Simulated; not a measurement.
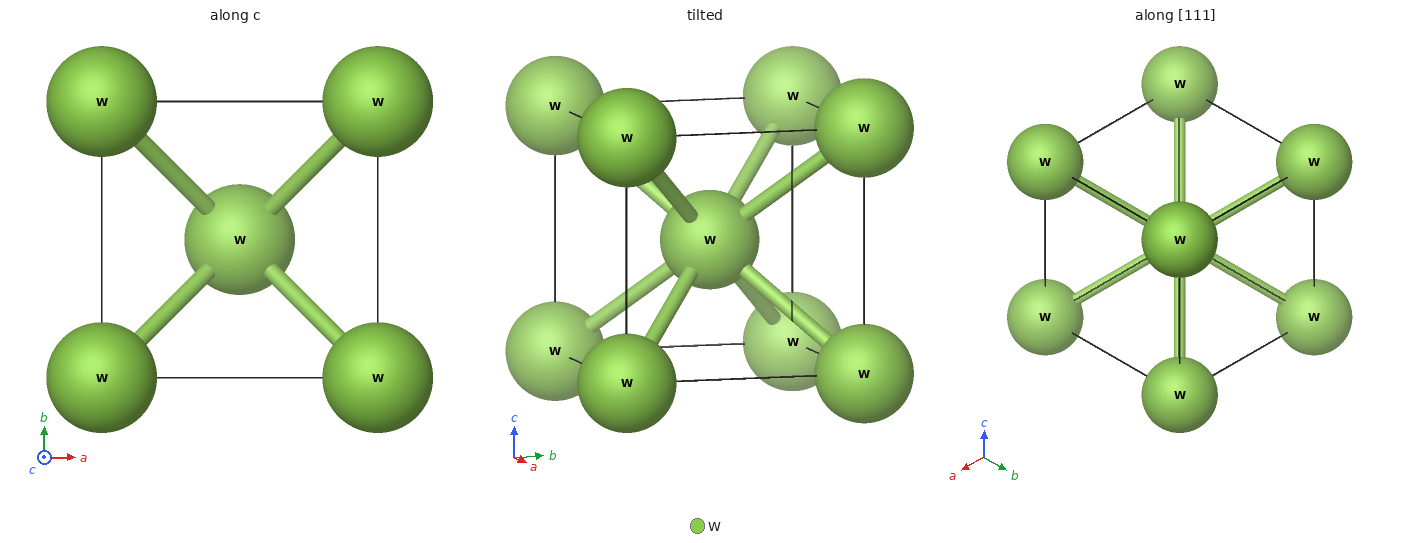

The crystal in a ball-and-stick representation, seen along the c axis, slightly off an axis and along [111]. The frame is the conventional unit cell; atoms at its boundary are shown with their periodic copies.

Question: What is the cell content?

Answer: 2 (tungsten), counting shared atoms by their share.

Question: What kind of lattice is this?

Answer: Body-centred cubic.

Question: Give the space group.

Answer: Im-3m (No. 229), with W on 2a.

Question: What is the name of this structure type?

Answer: Body-centred cubic (W type).

Question: What extended units do the bonds make?

Answer: The bonds build a three-dimensional framework.

The initial geometry was a structure as deposited in the Crystallography Open Database. Earlier steps of the study may have refined or changed the cell and positions. An electronic-structure calculation with the program was run on it.
